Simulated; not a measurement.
# Charge state −1 of Lu_Li in LiF (Fm-3m), part 2 of 2

One charge state (−1) of a substitutional impurity in LiF (Fm-3m), run in a cell of 54 host atoms with 1 Li taken out and 1 Lu put in.

Plane-wave PAW DFT, PBEsol; relaxation and single points of a defect supercell at fixed charge in a uniform background.

So far: Starting point; Relaxation, PBEsol.

### Step 2. Relaxation, PBEsol (continued)

Level of this step: plane-wave PAW DFT, PBEsol; relaxation of all atoms of a defect supercell at fixed charge in a uniform background; PAW set soft_1.

Step by step:

```tsv
step	energy less that of the first step (eV)	largest force component (eV/Å)
1	0.0000	4.5308
2	-2.6591	1.8892
3	-3.9913	0.7980
4	-4.2298	0.6560
5	-4.1867	0.3168
6	-4.4031	0.1165
7	-4.4241	0.1564
8	-4.4476	0.1228
9	-4.4692	0.3374
10	-4.4964	0.2803
11	-4.4818	0.3734
12	-4.5448	0.1539
13	-4.5528	0.0635
14	-4.5516	0.1741
15	-4.5604	0.0314
16	-4.5621	0.0577
17	-4.5502	0.1243
18	-4.5646	0.0194
```

Relaxation steps 5, 11, 14, 17 were tried and not accepted.

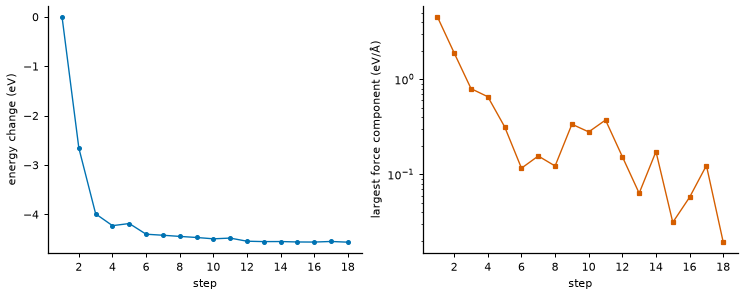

Energy and largest force along the relaxation.

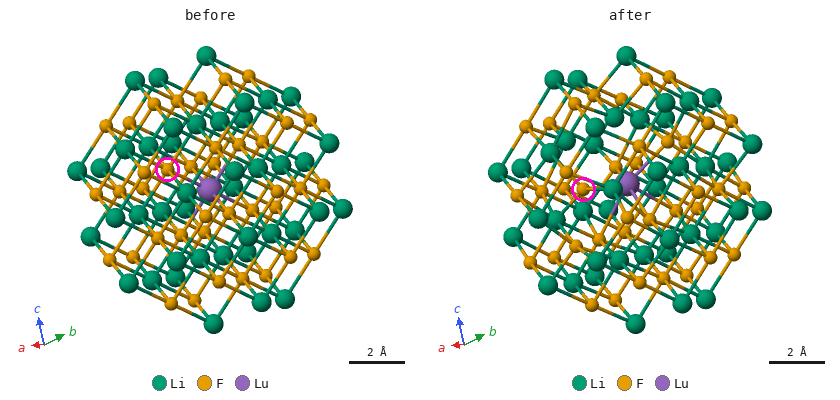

Before and after: the atoms that start within 5 Å of the centre. F46, which moves most, is ringed if it is among them.

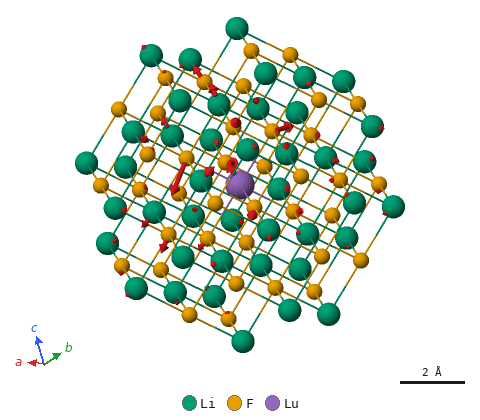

Displacements in the relaxation from the typed sites near the centre, exaggerated, the mean shift taken out; the longest in the cell stands for 0.84 Å.

The atoms that moved most (Å, from the sites as typed, ahead of the random displacement, the mean shift of all atoms taken out):

```tsv
atom	dx	dy	dz	length
F46	-0.583	0.119	0.596	0.842
F34	0.178	-0.398	-0.316	0.538
F28	0.018	-0.273	-0.221	0.352
F52	0.183	0.103	0.245	0.323
Li15	0.281	0.011	0.151	0.319
Lu51	0.165	0.270	-0.039	0.319
Li53	0.162	0.169	-0.198	0.307
F50	-0.136	0.044	0.259	0.296
```

The largest force component ends at 0.0194 eV/Å, within the tolerance of 0.02 eV/Å. The energy fell by 4.56 eV, counted from the randomly displaced start.

Neighbours of Lu51 at the end:

```tsv
atom	distance (Å)
F46	2.096
F34	2.141
F28	2.257
F50	2.332
F44	2.348
F32	2.425
Li53	2.765
Li15	2.804
Li35	2.822
Li47	2.850
```

### Step 3. Levels and charges at this geometry

Defect states can disperse in a cell of this size, so the energy is taken again at a 2×2×2 shifted mesh, on the relaxed structure. This run also reports how far each state near the gap is spread, and the spin density at the nuclei.

The sampling is now a 2×2×2 shifted mesh.

Contents of qm1_M1.point/input.yaml:

```yaml
crystal:
  checkpoint: "../qm1_M1.relax.run"
  host: checkpoint
total_charge: -1
basis:
  ecutwfc: 420
  xc_grid: 2
hamiltonian:
  xc: pbesol
  pseudopotentials: { kind: paw, paw: { folder: soft_1 }, xc_functional: pbe }
kpoints:
  mp_grid: { grid: [2, 2, 2], shift: [0.5, 0.5, 0.5] }
magnetization:
  spin_polarized: true
  initial_magnetization: 1
  spin_locking: { lock_magnetization: hard }
scf:
  occupations: { method: fermi_dirac, width: 0.01 }
  max_iter: 60
output:
  forces: true
  eigenvalues: true
  charged_corrections:
    epsilon: 2.09
    static_epsilon: 9.46
    defect_position: [0.666667, 0.666667, 0.333333]
  eigenstates: { localisation: true }
  populations: true
  efg: {}
checkpoint:
  read: "../qm1_M1.relax.run"
  write: "../qm1_M1.point.run"
  compress: false
  write_wavefunctions: false
  write_every: 100000
```

Command:

```sh
dft run input.yaml --threads 4 --pin off --max-ram 7536MiB --backend cpu --events-out ev --progress --plain --runs-dir out
```

Numbers of over 12 decimals in the logs are rounded to 6 here.

Log:

```text
[...]
crystal.checkpoint: the structure is that of <dir>, a `relax` run, at its step 18: its result, under pbesol at a charge of -1 e; 54 atoms read, 0 with a starting moment; crystal.structure_sha256 for this input is
Lu: projections on atomic orbitals take those of the free atom [Kr 4d10] 4f14 5s2 5p6 5d1 6s2, of charge +0.00 (hamiltonian.pseudopotentials.projection_atoms); the dataset's partial waves leave at most 4.6e-5 of an orbital's norm unspanned inside its sphere
Lu: output.efg is read without spin–orbit coupling, which moves field gradients at and beside such atoms by some per cent and up to a factor of two; PAW files take it under magnetization.noncollinear and magnetization.spin_orbit
[...]
Crystal: 54 atoms, lattice volume = 434.138 Å³
Basis set: ecut = 420 eV, 8441 PW (Γ), exchange–correlation on 120×120×120 points (8 copies of the dense FFT grid, shifted against one another)
Bands: 201, of which v1, the nominal top of the filled ones, is band 147 counted from 1 (146 counted from 0)
Symmetry: 1 space group operations
[...]
k-points: 4 of 8 (time reversal used)
[...]
Stability of the state it starts from, as read at its close in the collinear treatment: not read negative (Ritz values of 1 − χ₀K, real part plus size of imaginary part, from 0.92 to 1.0, by its mixing steps under no symmetry); [...]
Starting moments: Σ|m| = 1 μB on 54 of 54 sites; this step starts from the density that it was given
[...]
iter 1 solved again at ethr=3.68e-6 eV; its pass at ethr=3.10e-3 eV (dr2=1.08e-2 eV) is discarded
[...]
SCF iter   9: F=-41569.139278 eV  HF=-41569.139278 eV  |F-HF|=4.51e-10  |Δ(HF+E_count)|=   2.70e-8  Δρ=5.02e-7 (↑5.02e-7 ↓4.85e-7)  dr2=3.44e-9  dr2_m=2.49e-10  M=1.000 μB ∫|m|=1.061 μB  ethr=3.41e-11  ⟨swp⟩=4.0  Hψ=3832  notcnv=0
SCF 1 converged in 9 iterations: F = -41569.139278 eV  dr2 = 3.44e-9
[...]
SCF converged after 9 iterations
[...]
Magnetization: 1.0000 μB (147.0000 up, 146.0000 down)
Absolute magnetization: 1.0718 μB (∫|ρ↑−ρ↓|, with the PAW one-centre terms)
[...]
Per-site moments (μB) at R_I (Å): [(3.1344891637893805e-5, 0.755693), (-9.951953818005351e-5, 0.767718), (0.000524148, 0.751650), [... 51 left out ...]
Free energy (F): -41569.139278 eV
[...]
Internal energy: -41569.139278 eV  (E = F + TS)
E sigma→0 (E₀):  -41569.139278 eV
Fermi energy:    10.619604 (↑ 10.619604, ↓ 10.425616) eV
[...]
--- Forces (eV/Å), atoms counted from 1 ---
  atom   1  Li    -0.00202467    -0.01059024    -0.02405706
  atom   2  F      0.00879808    -0.00886802     0.00327441
  [... 25 atoms left out ...]
  atom  28  F      0.00757204    -0.01851148    -0.03593621
  [... 3 atoms left out ...]
  atom  32  F      0.01859594    -0.04739078    -0.00567141
  [... 1 atom left out ...]
  atom  34  F      0.03205968    -0.07843697    -0.02876536
  [... 2 atoms left out ...]
  atom  37  Li    -0.00368141     0.04412824    -0.01618592
  [... 6 atoms left out ...]
  atom  44  F     -0.05127985     0.01167850     0.01380369
  atom  45  Li     0.01042121     0.00595438     0.01405614
  atom  46  F     -0.09242517     0.00550304     0.02211909
  [... 2 atoms left out ...]
  atom  49  Li     0.00782805     0.01160233     0.00243981
  atom  50  F     -0.03369530    -0.00704364     0.04674235
  atom  51  Lu     0.05188673     0.07847377     0.02641930
  [... 3 atoms left out ...]
  max |Σ_I F_I| component: 1.87e-5 eV/Å
--- PAW observables at the nuclei: V_zz in 10²¹ V/m², potentials from the cell's mean, atoms counted from 1 ---
  [... 54 lines on atoms farther from the defect left out ...]
  atom  28  F  V_zz =    -2.199564   η = 0.6465   by run symmetry: allowed
            electrostatic potential = -735.800056 V   contact ρ = 3115.928257 e/Å³   contact ρ_s (e/Å³): all electrons +0.000482, valence +0.034184
  [... 6 lines on atoms farther from the defect left out ...]
  atom  32  F  V_zz =    -0.549528   η = 0.3988   by run symmetry: allowed
[...]
atom  34  F  V_zz =    -3.737098   η = 0.2064   by run symmetry: allowed
[...]
atom  37  Li V_zz =    -0.057369   η = 0.7704   by run symmetry: allowed
[...]
atom  44  F  V_zz =    +0.357736   η = 0.8418   by run symmetry: allowed
[...]
atom  45  Li V_zz =    -0.061024   η = 0.9270   by run symmetry: allowed
[...]
atom  46  F  V_zz =    -4.143474   η = 0.1425   by run symmetry: allowed
[...]
atom  49  Li V_zz =    +0.040510   η = 0.4872   by run symmetry: allowed
[...]
atom  50  F  V_zz =    +0.683611   η = 0.7519   by run symmetry: allowed
[...]
atom  51  Lu V_zz =   -17.835449   η = 0.5612   by run symmetry: allowed
[...]
--- Charged-cell corrections in eV (Makov–Payne, q = -1.000 e, ε = 2.090 of the electrons, 9.460 with the ions) ---
[...]
E_corr1          = +1.314032  (monopole, q²α_M/2εL)
  F Makov-Payne    = n/a  (the rows are of the electrons' constant alone; dft place-levels tells what screens the charge)
[...]
--- Band table (eV; the first three rows and the last of 8) ---
[...]
[... further k-points left out ...]
--- Löwdin populations: 54 sites ---
  site symbol       q [e]    m [muB]
     0     Li      2.2223     0.0000
     1      F      7.7222    -0.0002
  [... 25 atoms left out ...]
    27      F      7.6204     0.0131
  [... 3 atoms left out ...]
    31      F      7.6582     0.0004
  [... 1 atom left out ...]
    33      F      7.5852     0.0105
  [... 2 atoms left out ...]
    36     Li      2.2256     0.0013
  [... 6 atoms left out ...]
    43      F      7.6411     0.0034
    44     Li      2.2331     0.0047
    45      F      7.5748     0.0042
  [... 2 atoms left out ...]
    48     Li      2.2229    -0.0008
    49      F      7.6402     0.0120
    50     Lu     25.0603     0.7232
  [... 3 atoms left out ...]
  spilling = 0.005985 (of n_electrons = 293.000000)
```

The job ended after 74 s (4 threads of Arm Neoverse V1, shared host; peak memory 2.2 GiB).

Under PBEsol at a 2×2×2 shifted mesh the largest force component on this structure is 0.09 eV/Å.

From eigenstates.tsv, first k-point; energies on the run's zero. The participation number counts the atoms that a state is spread over, of 54; bands count from 0.

```tsv
spin	band	energy (eV)	occupation	participation	largest share on	share
down	140	4.098	1.00	1.0	Lu51	0.98
down	141	4.173	1.00	1.1	Lu51	0.97
down	142	4.185	1.00	1.0	Lu51	0.98
down	143	4.200	1.00	1.0	Lu51	0.98
down	144	4.210	1.00	1.1	Lu51	0.97
down	145	9.632	1.00	10.9	Lu51	0.21
down	146	11.095	0.00	6.0	Lu51	0.38
down	147	11.226	0.00	6.3	Lu51	0.36
down	148	11.490	0.00	35.2	Lu51	0.11
down	149	12.057	0.00	33.2	Lu51	0.07
down	150	12.219	0.00	36.5	Lu51	0.08
up	141	4.133	1.00	1.0	Lu51	0.98
up	142	4.141	1.00	1.1	Lu51	0.97
up	143	4.155	1.00	1.1	Lu51	0.97
up	144	4.174	1.00	1.1	Lu51	0.96
up	145	9.205	1.00	10.3	Lu51	0.22
up	146	10.330	1.00	5.7	Lu51	0.38
up	147	10.921	0.00	4.8	Lu51	0.44
up	148	11.415	0.00	42.5	Lu51	0.07
up	149	11.976	0.00	32.5	Lu51	0.07
up	150	12.097	0.00	31.4	Lu51	0.09
up	151	12.321	0.00	33.0	Lu51	0.09
```

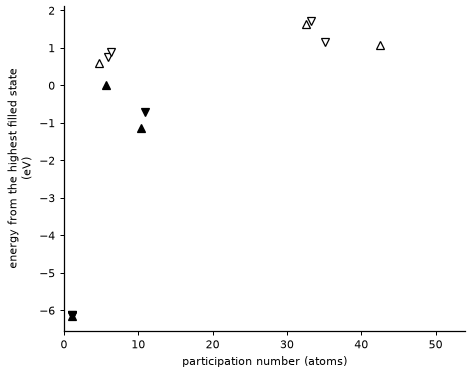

States next to the filling edge at the first k-point: energy against spread. Filled marks are occupied, open marks empty; triangles up and down are the spins.

Under PBEsol at the first k-point of a 2×2×2 shifted mesh, the highest filled state is spin up, spread over 6 of 54 atoms, and the lowest empty one, 0.59 eV above it, is spin up, spread over 5 of 54 atoms.

Valence electrons by atom (Löwdin), nearest atoms first, with the excess over far atoms of the same element, which can also hold differences between inequivalent host sites (the log counts sites from 0):

```tsv
atom	distance from the centre (Å)	electrons	excess
Lu51	0.32	25.060	-
F32	2.15	7.658	-0.066
F44	2.17	7.641	-0.083
F28	2.24	7.620	-0.104
F34	2.24	7.585	-0.139
F50	2.27	7.640	-0.084
F46	2.28	7.575	-0.149
Li49	2.79	2.223	-0.002
```

The largest moments in the atoms' spheres: Lu51 0.15, Li39 0.02, F52 0.02, F34 0.02, F50 0.01, F28 0.01 μB.

Isotropic hyperfine couplings from the contact spin densities (Fermi contact term with core polarisation, no dipolar part), the largest:

```tsv
atom	isotope	distance from the centre (Å)	contact spin density (e/Å³)	A (MHz)
F52	19F	3.78	0.936	583.5
F30	19F	3.75	0.367	228.8
F32	19F	2.15	-0.125	-78.0
F34	19F	2.24	0.124	77.6
F44	19F	2.17	-0.107	-66.7
F46	19F	2.28	-0.0839	-52.3
Li39	7Li	2.97	0.203	52.2
Li47	7Li	3.07	0.150	38.7
F36	19F	4.46	0.0617	38.4
F48	19F	4.43	-0.0586	-36.6
```

From the caveats of place-levels on the PBEsol run of this state at a 2×2×2 shifted mesh, each cut to its opening words:

- charge −1 (1 μB): its alignment with the host at atomic sites is doubtful: the cell is too small to show whether the defect's potential has decayed: take a larger one
- charge −1 (1 μB): the far atoms show a dipole or second moment of the defect's charge, for which the correction takes or leaves out 0.635 eV: further moments aren't read, and [...]

### Step 4. Outcome

```yaml
charge: −1
total_moment: 1.00 μB, locked in the input
energy_gained_in_the_first_finished_relaxation_of_this_state_as_set_up: 4.56 eV, from the randomly displaced start
largest_displacement_from_the_ideal_sites: 0.84 Å
neighbours_of_lu51: F 2.10, F 2.14, F 2.26, F 2.33, F 2.35, F 2.42 Å
correction_by_place_levels_image_charge_and_alignment_pbesol: -0.54 eV
move_of_lu51_off_its_site: 0.32 Å
highest_filled_state_at_the_first_k_point: spin up, spread over 6 of 54 atoms
lowest_empty_state_at_the_first_k_point: 0.59 eV above it, spin up, spread over 5 of 54 atoms
largest_contact_hyperfine_coupling: 584 MHz (19F, F52)
```

In words: At charge −1 the cell relaxes by 4.56 eV from its start (a figure that depends in part on that start) in its first finished relaxation; after the last one (PBEsol) atoms stand up to 0.84 Å from the ideal sites; at the first k-point the highest filled state is spread over 6 of 54 atoms and the lowest empty one lies 0.59 eV above it. place-levels (PBEsol) holds charge −1 at 1 μB, and puts (0/−1) at 9.03 eV above the valence top, with a gap of 9.06 eV. The energy fell by 4.565 eV from the randomly displaced start; against the sites as typed, F46 ends farthest off, by 0.84 Å, once the mean shift is taken out. Against a neutral run at the same places, place-levels reads the difference in charge as narrow (1.19 Å where it is widest against the cell, wide from 1.20 Å); the carrier so read can be that of either run. What this leaves open: the images are only 8.5 Å apart; PBEsol makes the gap too small and tends to spread out bound carriers; spin–orbit coupling, which can matter with heavy atoms, is left out.

[Logs are printed without paths, hosts, clocks, repeated set-up lines and the standing remarks that a program may print on its own settings, such as how far it seeks lower states.]

[Hosts, paths, dates, database ids (printed as entryN), source tags and the programs' standing remarks are cut or masked in the printed files.]

[A defect's name tells the site on which it was built; relaxed atoms can leave that site.]

[For some hosts the program warned that the k-mesh of the response run may be too coarse for force constants and the static dielectric constant; such warnings are not shown here.]
